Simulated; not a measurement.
# P_B in BP (F-43m), charge −1

How does the lattice of BP (F-43m) respond to P_B at charge −1, and which states lie at the filling edge? The model is a cell of 54 host atoms with 1 B taken out and 1 P put in.

Method: plane-wave PAW DFT, r2SCAN; relaxation and single points of a defect supercell at fixed charge in a uniform background.

## 1. The starting structure

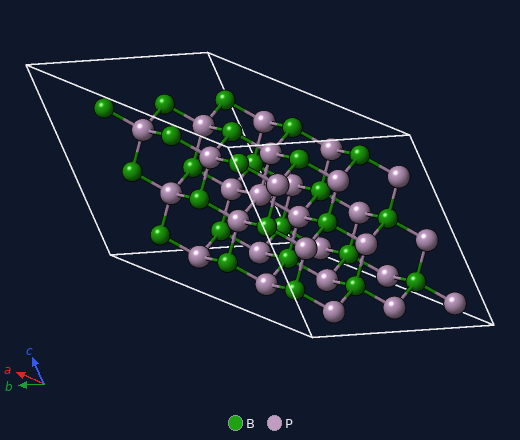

The cell as given, from a free direction (boron green, phosphorus pink).

The cell holds 54 atoms: 26 B and 28 P. Cell: a = 9.623 Å, b = 9.623 Å, c = 9.623 Å, α = 60.0°, β = 60.0°, γ = 60.0°. It derives from BP (space group F-43m). Nearest the centre at fractional (0.667, 0.333, 0.667): P47 at 0.00 Å, P22 at 1.96 Å, P40 at 1.96 Å, P24 at 1.96 Å, P28 at 1.96 Å, B41 at 3.21 Å, B35 at 3.21 Å, B29 at 3.21 Å. The cell carries charge −1.

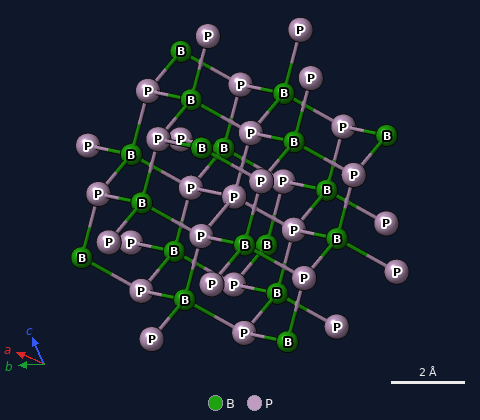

The atoms within 5 Å of the centre.

Structure file:

```xyz
54
Lattice="0.0000 6.8046 6.8046 6.8046 0.0000 6.8046 6.8046 6.8046 0.0000" Properties=species:S:1:pos:R:3 pbc="T T T"
B     0.0000    0.0000    0.0000
P     3.4023    3.4023    3.4023
B     2.2682    2.2682    0.0000
P     5.6705    5.6705    3.4023
B     4.5364    4.5364    0.0000
P     7.9386    7.9386    3.4023
B     2.2682    0.0000    2.2682
P     5.6705    3.4023    5.6705
B     4.5364    2.2682    2.2682
P     7.9386    5.6705    5.6705
B     6.8046    4.5364    2.2682
P    10.2068    7.9386    5.6705
B     4.5364    0.0000    4.5364
P     7.9386    3.4023    7.9386
B     6.8046    2.2682    4.5364
P    10.2068    5.6705    7.9386
B     9.0727    4.5364    4.5364
P    12.4750    7.9386    7.9386
B     0.0000    2.2682    2.2682
P     3.4023    5.6705    5.6705
B     2.2682    4.5364    2.2682
P     5.6705    7.9386    5.6705
B     4.5364    6.8046    2.2682
P     7.9386   10.2068    5.6705
B     2.2682    2.2682    4.5364
P     5.6705    5.6705    7.9386
B     4.5364    4.5364    4.5364
P     7.9386    7.9386    7.9386
B     6.8046    6.8046    4.5364
P    10.2068   10.2068    7.9386
B     4.5364    2.2682    6.8046
P     7.9386    5.6705   10.2068
B     6.8046    4.5364    6.8046
P    10.2068    7.9386   10.2068
B     9.0727    6.8046    6.8046
P    12.4750   10.2068   10.2068
B     0.0000    4.5364    4.5364
P     3.4023    7.9386    7.9386
B     2.2682    6.8046    4.5364
P     5.6705   10.2068    7.9386
B     4.5364    9.0727    4.5364
P     7.9386   12.4750    7.9386
B     2.2682    4.5364    6.8046
P     5.6705    7.9386   10.2068
B     4.5364    6.8046    6.8046
P     7.9386   10.2068   10.2068
P     6.8046    9.0727    6.8046
P    10.2068   12.4750   10.2068
B     4.5364    4.5364    9.0727
P     7.9386    7.9386   12.4750
B     6.8046    6.8046    9.0727
P    10.2068   10.2068   12.4750
B     9.0727    9.0727    9.0727
P    12.4750   12.4750   12.4750
```

Screening for the image-charge correction: ε∞ = 9.31, ε0 = 9.42, computed on the host (DFPT, PBEsol, on the r2SCAN cell), and a cell off the functional's own equilibrium shifts the ionic part.

The cell's shortest repeat is 9.6 Å.

The total moment is held at 1 μB.

## 2. Relaxation, r2SCAN

Each atom starts 0.05 Å or so off its site in a random direction: a symmetric start keeps its symmetry, and would miss off-centre moves and Jahn–Teller distortions. Forces are taken on a 2×2×2 shifted mesh. The cell holds 1 electron more than the neutral one, with a uniform background that keeps it neutral on the whole. The electron count is odd, so at least one spin is unpaired; this run locks the moment at 1 μB.

Input file qm1_M1.relax/input.yaml:

```yaml
crystal:
  lattice:
    - [0.0, 2.26818541, 2.26818541]
    - [2.26818541, 0.0, 2.26818541]
    - [2.26818541, 2.26818541, 0.0]
  atoms:
    - { symbol: B, position: [0.0, 0.0, 0.0] }
    - { symbol: P, position: [0.75, 0.75, 0.75] }
  supercell: [3, 3, 3]
  defects: [{ substitution: { at: 46, symbol: P } }]
total_charge: -1
basis:
  ecutwfc: 500
  xc_grid: 2
hamiltonian:
  xc: r2scan
  pseudopotentials: { kind: paw, paw: { folder: soft_1 } }
kpoints:
  mp_grid: { grid: [2, 2, 2], shift: [0.5, 0.5, 0.5] }
magnetization:
  spin_polarized: true
  initial_magnetization: 1
  spin_locking: { lock_magnetization: hard }
scf:
  occupations: { method: fixed }
  max_iter: 100
output:
  forces: true
  charged_corrections: { epsilon: 9.31, static_epsilon: 9.42 }
relax:
  f_tol: 0.02
  max_steps: 80
  random_displacement: { amplitude: 0.05, seed: 5101 }
checkpoint:
  write: "../qm1_M1.relax.run"
  compress: false
  write_wavefunctions: true
  write_every: 100000
```

On the command line:

```console
$ dft run input.yaml --threads 4 --pin off --max-ram 7536MiB --backend cpu --events-out ev --progress --plain --runs-dir out
```

Numbers of over 12 decimals in the logs are rounded to 6 here.

Output:

```text
[... repeated set-up lines and file paths are left out, and long positions are rounded to six places ...]
Warning: This run holds its total moment fixed (magnetization.spin_locking.lock_magnetization: hard) and mixes its density by anderson or broyden (scf.mixing.algorithm, typed or taken by auto). [...]
Engine: dft, aarch64-unknown-linux-gnu
Pseudopotentials: kind: paw
Pseudopotential: B, paw, valence charge 3, recommended cutoff 500 eV (meta_gga), soft_1/B.paw
Pseudopotential: P, paw, valence charge 5, recommended cutoff 500 eV (meta_gga), soft_1/P.paw
Functional definition: r2SCAN
  parameter k0 = 0.174
  parameter k1 = 0.065
  parameter a1 = 4.9479
  exchange = r2scan_x(k0 = k0, k1 = k1, a1 = a1)
  correlation = r2scan_c
Crystal: 54 atoms, lattice volume = 630.129 Å³
Basis set: ecut = 500 eV, 16049 PW (Γ), exchange–correlation on 144×144×144 points (8 copies of the dense FFT grid, shifted against one another)
Bands: 164, of which v1, the nominal top of the filled ones, is band 110 counted from 1 (109 counted from 0)
Symmetry: 1 space group operations
k-points: 4 of 8 (time reversal used)
Non-local potential: B, projectors of the file, l = 0: 2, l = 1: 2, l = 2: 1
Non-local potential: P, projectors of the file, l = 0: 2, l = 1: 2, l = 2: 1
PAW form: soft (Blöchl's): semilocal exchange-correlation on the pseudo side does not see the compensation charge
PAW frozen core: B, regenerated for the run's functional (the file was generated under x = pbe(κ = 0.804, μ = 0.219515), c = pbe(β = 0.066725))
PAW frozen core: P, regenerated for the run's functional (the file was generated under x = pbe(κ = 0.804, μ = 0.219515), c = pbe(β = 0.066725))
PAW one-centre angular grid: B, 302 points (default); XC on 223 of its mesh's 2233 points in the sphere
PAW one-centre angular grid: P, 302 points (default); XC on 160 Gauss nodes
Initial density: superposition of atomic densities (chi_scale 0.1, normalization cell)
Starting moments: Σ|m| = 1 μB on 54 of 54 sites
Initial wavefunctions: pseudopotential atomic-orbital guess
Functional: x = r2scan, c = r2scan; τ floored in thin density (d = 2e-4 eV/Å³)
SCF iter   1: F=—  HF=-25343.889452 eV  |F-HF|=—  |Δ(HF+E_count)|=         —  Δρ=4.23e-2 (↑4.18e-2 ↓4.23e-2)  dr2=4.89e1  dr2_τ=1.41e0  dr2_m=6.00e-3  M=1.000 μB ∫|m|=1.000 μB  β_m=1.20  ethr=3.10e-3  ⟨swp⟩=7.5  Hψ=5134  notcnv=0  defer=404
preconditioner: auto → Resta (q_TF=auto, 2.288 Å⁻¹)  ε∞=4.5  [insulator: Δε(μ)=0.029 eV  Ē_g=11.735 eV  n_scr=136 (ndim 8)  ℏωp=21.9 eV  f_vac=0.000  ε∞_Penn≈4.5]
spin=Collinear: Resta preconditioning applied to the charge; magnetization (m = ρ↑ − ρ↓) channel mixes plain (no charge-response kernel on spin).
SCF iter   2: F=—  HF=-25337.622857 eV  |F-HF|=—  |Δ(HF+E_count)|=    6.27e0  Δρ=2.91e-2 (↑2.91e-2 ↓2.91e-2)  dr2=2.14e1  dr2_τ=4.97e-2  dr2_m=9.86e-4  M=1.000 μB ∫|m|=1.015 μB  β_m=1.20  ethr=3.10e-3  ⟨swp⟩=3.1  Hψ=2067  notcnv=0  defer=411  κ⁻¹=1.0e0(r=1)
SCF iter   3: F=—  HF=-25334.501924 eV  |F-HF|=—  |Δ(HF+E_count)|=    3.12e0  Δρ=1.08e-2 (↑1.08e-2 ↓1.08e-2)  dr2=2.72e0  dr2_τ=1.07e-2  dr2_m=3.78e-4  M=1.000 μB ∫|m|=1.074 μB  β_m=1.20  ethr=3.10e-3  ⟨swp⟩=3.4  Hψ=1874  notcnv=0  defer=416  κ⁻¹=6.3e-2(r=2)
SCF iter   4: F=—  HF=-25334.361841 eV  |F-HF|=—  |Δ(HF+E_count)|=   1.40e-1  Δρ=5.25e-3 (↑5.22e-3 ↓5.25e-3)  dr2=7.39e-1  dr2_τ=2.16e-3  dr2_m=1.10e-4  M=1.000 μB ∫|m|=1.080 μB  β_m=1.20  ethr=1.24e-3  ⟨swp⟩=2.0  Hψ=1394  notcnv=0  defer=418  κ⁻¹=1.0e-2(r=3)
SCF iter   5: F=—  HF=-25334.331720 eV  |F-HF|=—  |Δ(HF+E_count)|=   3.01e-2  Δρ=1.18e-3 (↑1.18e-3 ↓1.15e-3)  dr2=5.35e-2  dr2_τ=3.93e-4  dr2_m=2.06e-4  M=1.000 μB ∫|m|=1.059 μB  β_m=1.20  ethr=3.37e-4  ⟨swp⟩=4.0  Hψ=1636  notcnv=0  defer=420  κ⁻¹=2.9e-4(r=4)
SCF iter   6: F=—  HF=-25334.337944 eV  |F-HF|=—  |Δ(HF+E_count)|=   6.22e-3  Δρ=7.47e-4 (↑7.34e-4 ↓7.47e-4)  dr2=1.42e-2  dr2_τ=8.70e-5  dr2_m=4.41e-5  M=1.000 μB ∫|m|=1.066 μB  β_m=1.20  ethr=2.44e-5  ⟨swp⟩=4.8  Hψ=1873  notcnv=0  defer=420  κ⁻¹=1.0e-4(r=5)
SCF iter   7: F=—  HF=-25334.339616 eV  |F-HF|=—  |Δ(HF+E_count)|=   1.67e-3  Δρ=4.34e-4 (↑4.24e-4 ↓4.34e-4)  dr2=2.56e-3  dr2_τ=7.77e-5  dr2_m=9.63e-6  M=1.000 μB ∫|m|=1.059 μB  β_m=1.20  ethr=6.47e-6  ⟨swp⟩=3.6  Hψ=1633  notcnv=0  defer=420  κ⁻¹=5.6e-5(r=6)
SCF iter   8: F=—  HF=-25334.340522 eV  |F-HF|=—  |Δ(HF+E_count)|=   9.07e-4  Δρ=2.09e-4 (↑2.09e-4 ↓2.00e-4)  dr2=6.67e-4  dr2_τ=1.12e-5  dr2_m=7.89e-6  M=1.000 μB ∫|m|=1.061 μB  β_m=1.20  ethr=1.17e-6  ⟨swp⟩=2.5  Hψ=2206  notcnv=0  defer=420  κ⁻¹=5.3e-6(r=7)
SCF iter   9: F=—  HF=-25334.340732 eV  |F-HF|=—  |Δ(HF+E_count)|=   2.10e-4  Δρ=1.22e-4 (↑1.22e-4 ↓1.20e-4)  dr2=2.31e-4  dr2_τ=2.99e-6  dr2_m=5.18e-7  M=1.000 μB ∫|m|=1.062 μB  β_m=1.20  ethr=3.05e-7  ⟨swp⟩=2.1  Hψ=1807  notcnv=0  defer=420  κ⁻¹=3.3e-6(r=8)
SCF iter  10: F=—  HF=-25334.340837 eV  |F-HF|=—  |Δ(HF+E_count)|=   1.05e-4  Δρ=4.14e-5 (↑3.19e-5 ↓4.14e-5)  dr2=2.41e-5  dr2_τ=2.26e-7  dr2_m=1.81e-6  M=1.000 μB ∫|m|=1.063 μB  β_m=1.20  ethr=1.05e-7  ⟨swp⟩=3.0  Hψ=1823  notcnv=0  defer=420  κ⁻¹=6.5e-7(r=8)
SCF iter  11: F=—  HF=-25334.340857 eV  |F-HF|=—  |Δ(HF+E_count)|=   2.00e-5  Δρ=1.53e-5 (↑1.53e-5 ↓1.44e-5)  dr2=5.21e-6  dr2_τ=7.35e-8  dr2_m=3.89e-7  M=1.000 μB ∫|m|=1.062 μB  β_m=1.20  ethr=4.57e-9  ⟨swp⟩=6.4  Hψ=4585  notcnv=0  κ⁻¹=2.5e-6(r=8)
SCF iter  12: F=—  HF=-25334.340859 eV  |F-HF|=—  |Δ(HF+E_count)|=   2.17e-6  Δρ=6.30e-6 (↑6.30e-6 ↓5.59e-6)  dr2=1.12e-6  dr2_τ=2.30e-8  dr2_m=3.34e-8  M=1.000 μB ∫|m|=1.062 μB  β_m=1.20  ethr=2.38e-9  ⟨swp⟩=5.4  Hψ=3771  notcnv=0  κ⁻¹=9.4e-7(r=8)
SCF iter  13: F=-25334.340859 eV  HF=-25334.340859 eV  |F-HF|=1.40e-7  |Δ(HF+E_count)|=   1.63e-7  Δρ=2.62e-6 (↑2.62e-6 ↓2.51e-6)  dr2=1.23e-7  dr2_τ=8.58e-9  dr2_m=4.72e-9  M=1.000 μB ∫|m|=1.062 μB  ethr=5.13e-10  ⟨swp⟩=4.4  Hψ=3374  notcnv=0
SCF 1 converged in 13 iterations: F = -25334.340859 eV  dr2 = 1.23e-7
  greatest PAW one-centre occupation: 0.785 electrons in one spin orbital (limit 2), on the P atom at site 23 (counted from 0), in its partial waves of l = 0
relax step   1: F+E_penalty+E_count = -25334.34085893 eV  Δ(F+E_penalty+E_count) = +0.000e0 eV  max|allowed force component| = 4.441e0 eV/Å  Δτ_max = 0.0000 Å  (13 SCF iters, dr2 threshold 1.00e-5 eV, accepted)
[... the SCF cycles and remarks between the steps are left out from here to the last step ...]
relax step   2: F+E_penalty+E_count = -25337.42670018 eV  Δ(F+E_penalty+E_count) = -3.086e0 eV  max|allowed force component| = 1.388e0 eV/Å  Δτ_max = 0.1807 Å  (9 SCF iters, dr2 threshold 1.00e-4 eV, accepted)
[...]
SCF iter   3: F=—  HF=-25337.970125 eV  |F-HF|=—  |Δ(HF+E_count)|=   2.91e-7  Δρ=1.79e-5 (↑1.61e-5 ↓1.79e-5)  dr2=8.47e-6  dr2_τ=1.05e-8  dr2_m=2.19e-8  M=1.000 μB ∫|m|=1.073 μB  β_m=1.20  ethr=1.16e-8  ⟨swp⟩=2.5  Hψ=1810  notcnv=0  defer=420  κ⁻¹=2.8e-1(r=2)
SCF iter   4: F=—  HF=-25337.970124 eV  |F-HF|=—  |Δ(HF+E_count)|=   1.05e-6  Δρ=9.13e-6 (↑5.62e-6 ↓9.13e-6)  dr2=8.54e-7  dr2_τ=6.63e-9  dr2_m=1.33e-7  M=1.000 μB ∫|m|=1.073 μB  β_m=1.20  ethr=3.87e-9  ⟨swp⟩=2.5  Hψ=1810  notcnv=0  defer=420  κ⁻¹=2.7e-2(r=3)
SCF iter   5: F=—  HF=-25337.970125 eV  |F-HF|=—  |Δ(HF+E_count)|=   1.17e-6  Δρ=3.39e-6 (↑3.39e-6 ↓2.99e-6)  dr2=2.03e-7  dr2_τ=6.62e-10  dr2_m=4.31e-9  M=1.000 μB ∫|m|=1.073 μB  β_m=1.20  ethr=3.90e-10  ⟨swp⟩=3.0  Hψ=2466  notcnv=0  defer=420  κ⁻¹=3.7e-3(r=4)
SCF iter   6: F=—  HF=-25337.970125 eV  |F-HF|=—  |Δ(HF+E_count)|=   7.84e-8  Δρ=1.47e-6 (↑1.30e-6 ↓1.47e-6)  dr2=3.36e-8  dr2_τ=1.69e-10  dr2_m=1.99e-9  M=1.000 μB ∫|m|=1.073 μB  β_m=1.20  ethr=4.57e-11  ⟨swp⟩=4.8  Hψ=3721  notcnv=0  κ⁻¹=1.1e-3(r=5)
SCF iter   7: F=—  HF=-25337.970125 eV  |F-HF|=—  |Δ(HF+E_count)|=   2.18e-8  Δρ=6.21e-7 (↑6.21e-7 ↓6.10e-7)  dr2=7.86e-9  dr2_τ=3.48e-11  dr2_m=4.46e-10  M=1.000 μB ∫|m|=1.073 μB  β_m=1.20  ethr=1.53e-11  ⟨swp⟩=4.0  Hψ=3460  notcnv=0  κ⁻¹=3.2e-4(r=6)
SCF iter   8: F=-25337.970125 eV  HF=-25337.970125 eV  |F-HF|=2.73e-10  |Δ(HF+E_count)|=   4.98e-9  Δρ=2.72e-7 (↑2.50e-7 ↓2.72e-7)  dr2=1.53e-9  dr2_τ=7.52e-12  dr2_m=4.44e-11  M=1.000 μB ∫|m|=1.073 μB  ethr=3.59e-12  ⟨swp⟩=3.9  Hψ=3106  notcnv=0
SCF 10 converged in 8 iterations: F = -25337.970125 eV  dr2 = 1.53e-9
relax step  10: F+E_penalty+E_count = -25337.97012539 eV  Δ(F+E_penalty+E_count) = -1.952e-5 eV  max|allowed force component| = 4.402e-3 eV/Å  Δτ_max = 0.0024 Å  (8 SCF iters, accepted)
NSCF: frozen V_eff on 4 k-points
the band table was solved once a step of the walk had ended and its energy, with any forces and stress, was formed, with the checks that follow a solve (7870 applications of the Hamiltonian). They found nothing against the state; [...]
iter 1 solved again at ethr=1.00e-12 eV; its pass at ethr=3.10e-3 eV (dr2=1.53e-9 eV) is discarded
SCF iter   1: F=—  HF=-25337.970125 eV  |F-HF|=—  |Δ(HF+E_count)|=         —  Δρ=2.72e-7 (↑2.50e-7 ↓2.72e-7)  dr2=1.53e-9  dr2_τ=7.54e-12  dr2_m=4.48e-11  M=1.000 μB ∫|m|=1.073 μB  β_m=1.20  ethr=1.00e-12  ⟨swp⟩=3.0  Hψ=4532  notcnv=0
SCF iter   2: F=-25337.970125 eV  HF=-25337.970125 eV  |F-HF|=9.09e-11  |Δ(HF+E_count)|=  7.64e-11  Δρ=1.93e-7 (↑1.93e-7 ↓1.84e-7)  dr2=8.58e-10  dr2_τ=3.51e-12  dr2_m=3.32e-12  M=1.000 μB ∫|m|=1.073 μB  ethr=1.00e-12  ⟨swp⟩=2.0  Hψ=2220  notcnv=0
SCF 11 converged in 2 iterations: F = -25337.970125 eV  dr2 = 8.58e-10
NSCF: frozen V_eff on 4 k-points
the band table was solved once a step of the walk had ended and its energy, with any forces and stress, was formed, with the checks that follow a solve (4917 applications of the Hamiltonian). They found nothing against the state; [...]
SCF converged after 2 iterations
Stability not checked: this state was not tested for a lower state beside it, because the mixer in use, unlike msr1, does not test its closes by its own steps (another_mixer; see scf.mixing.algorithm and scf.lower_state_search)
Magnetization: 1.0000 μB (110.0000 up, 109.0000 down)
Absolute magnetization: 1.0749 μB (∫|ρ↑−ρ↓|, with the PAW one-centre terms)
Spin contamination: 0.0066 ħ² per cell (⟨S²⟩ above its minimum at these occupations)
Per-site moments (μB) at R_I (Å): [(0.00162127, 0.808995), (0.00306937, 0.802738), (0.00227725, 0.808743), [... 51 left out ...]
Free energy (F): -25337.970125 eV
Harris-Foulkes:  -25337.970125 eV  (|F-HF|=9.09e-11)
Internal energy: -25337.970125 eV  (E = F + TS)
E sigma→0 (E₀):  -25337.970125 eV
Fermi energy:    11.170060 (↑ 11.321066, ↓ 10.822728) eV
--- Per-component energies (eV) ---
  E_band       = 552.841919
  E_kinetic    = 3315.021058
  E_local      = -1628.840976  (includes V_loc(G=0)·N_el)
  E_nonlocal   = 1077.040088
  E_hartree    = 464.048114
  E_xc         = -2794.352403
  E_vxc        = -2992.467224  (∫ρ·V_xc dr)
  E_paw        = -17919.400502  (= ΣΔE_a)
  E_vpaw       = -282.149500  (= ΣTr[D̂ρ^β])
  E_aug_tail   = 0.000007  (compensation charges beyond the density's cutoff)
  E_vtau       = 136.142238  (kinetic-family band-sum trace: ∫τ·v_τ [+ j·A + Jᵃ·Aᵃ] dr)
  E_ewald      = -7848.462431
  E_core_change = -3.023081  (= ΣΔE_core)
  E_smearing   = -0.000000  (= −TS)
  E_closure    = 0.000000  (closes the sum)
  E_deformation_potential = -16.417020  (in the stress; not in F)
  Σ components = -25337.970125   (vs F -25337.970125, Δ=0.00e0)
--- Forces (eV/Å), atoms counted from 1 ---
  atom   1  B      0.00034461     0.00026224     0.00003652
  atom   2  P      0.00053618    -0.00049777    -0.00004203
  [... 19 atoms left out ...]
  atom  22  P      0.00138181     0.00054080     0.00210520
  [... 1 atom left out ...]
  atom  24  P     -0.00119373    -0.00163105     0.00037817
  atom  25  B     -0.00031966     0.00096923    -0.00008647
  [... 2 atoms left out ...]
  atom  28  P      0.00065204    -0.00440955     0.00033220
  atom  29  B     -0.00052469    -0.00095764    -0.00016262
  [... 5 atoms left out ...]
  atom  35  B     -0.00105759     0.00026255     0.00085284
  [... 4 atoms left out ...]
  atom  40  P     -0.00262292    -0.00034039    -0.00002975
  atom  41  B     -0.00061750     0.00004539    -0.00049176
  [... 3 atoms left out ...]
  atom  45  B     -0.00031425    -0.00086345    -0.00085830
  [... 1 atom left out ...]
  atom  47  P      0.00218024     0.00431689    -0.00137077
  [... 7 atoms left out ...]
  max |Σ_I F_I| component: 1.53e-3 eV/Å
--- Charged-cell corrections in eV (Makov–Payne, q = -1.000 e, ε = 9.420) ---
  F (periodic)     = -25337.970125  (uncorrected; the corrections below are reported, never added to it)
  E_corr1          = +0.257494  (monopole, q²α_M/2εL)
  F Makov-Payne    = -25337.712631  (F + E_corr1; no measured alignment; for a localised charge, not one spread in a band: unchecked)
  no potential alignment in this run, which stands beside a crystal: run the host's input off dft write-host-input, and read the two finished runs by dft place-levels (neither reads a slab, a wire or a sheet, whose cell leaves a vacuum)
--- Band table (eV; the first three rows and the last of 8) ---
  k-point 0 ↑: bands = ["-7.0592", "-6.0411", "-5.5042", "-5.2615", [... 156 left out ...] "15.7564", "15.7575", "16.6914", "16.7937"]
  k-point 1 ↑: bands = ["-6.7923", "-6.3015", "-5.9442", "-5.5830", [... 156 left out ...] "15.7565", "15.8378", "15.8812", "15.9302"]
  [... further k-points left out ...]
--- Relaxed structure (10 steps of the walk, 10 accepted, 0 SCFs on fresh bases) ---
  F+E_penalty+E_count = -25337.97012539 eV   max|allowed force component| = 4.402e-3 eV/Å
  atoms:
    - { symbol: B, position: [0.000423, -0.000435, -2.066514194570504e-5] }
    - { symbol: P, position: [0.250932, 0.249704, 0.249836] }
    [... 19 atoms left out ...]
    - { symbol: P, position: [0.574538, 0.240753, 0.574616] }
    [... 1 atom left out ...]
    - { symbol: P, position: [0.573728, 0.239936, 0.943499] }
    - { symbol: B, position: [0.330237, 0.333532, 0.002186] }
    [... 2 atoms left out ...]
    - { symbol: P, position: [0.573653, 0.610097, 0.573896] }
    - { symbol: B, position: [0.330637, 0.334068, 0.667653] }
    [... 5 atoms left out ...]
    - { symbol: B, position: [0.330197, 0.669098, 0.666939] }
    [... 4 atoms left out ...]
    - { symbol: P, position: [0.943894, 0.239857, 0.573890] }
    - { symbol: B, position: [0.667841, -0.003137, 0.667649] }
    [... 3 atoms left out ...]
    - { symbol: B, position: [0.667867, 0.334090, 0.330360] }
    [... 1 atom left out ...]
    - { symbol: P, position: [0.671575, 0.337890, 0.667531] }
    [... 7 atoms left out ...]
```

Wall time 18 min (4 threads of Arm Neoverse N1, shared host); peak memory 3.5 GiB; 70 min of CPU time.

[end of part 1 of 2]

[Logs are printed without paths, hosts, clocks, repeated set-up lines and the standing remarks that a program may print on its own settings, such as how far it seeks lower states.]

[Hosts, paths, dates, database ids (printed as entryN), source tags and the programs' standing remarks are cut or masked in the printed files.]

[A defect's name tells the site on which it was built; relaxed atoms can leave that site.]

[For some hosts the program warned that the k-mesh of the response run may be too coarse for force constants and the static dielectric constant; such warnings are not shown here.]
